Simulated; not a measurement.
# VSe₂: electron bands by spin

VSe₂ (space group P3̄m1, No. 164), a = 3.355 Å and c = 6.134 Å. Calculated with the r²SCAN functional (a plane-wave cutoff of 500 eV and 12 × 12 × 6 k-points). The cell of 3 atoms carries a moment of 1.07 μB. Zero is the Fermi level, the same for both spins.

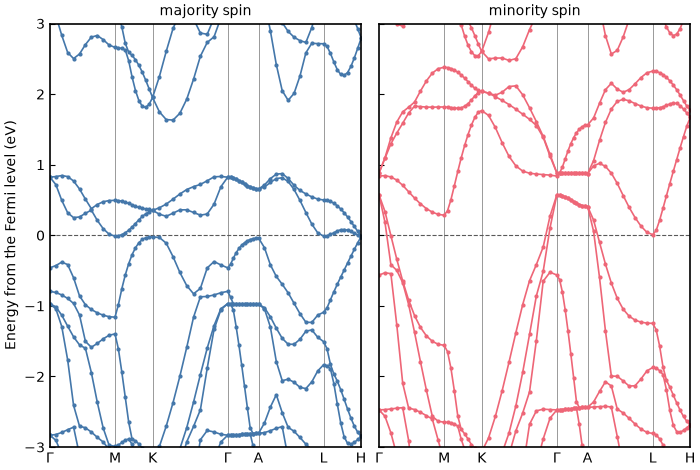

One majority band crosses the Fermi level. Two minority bands cross the Fermi level. The bands are those of this one magnetic state; whether another order of the moments lies lower isn't tested here. Spin–orbit coupling isn't included.

The run (SCF, bands and DOS, r2SCAN, spin-polarised, VSe2, 3 atoms, k-mesh 12×12×6, cutoff 500 eV, dense mesh 12×12×8) took 7.1 min on 2 threads of Arm Neoverse V1, shared host.
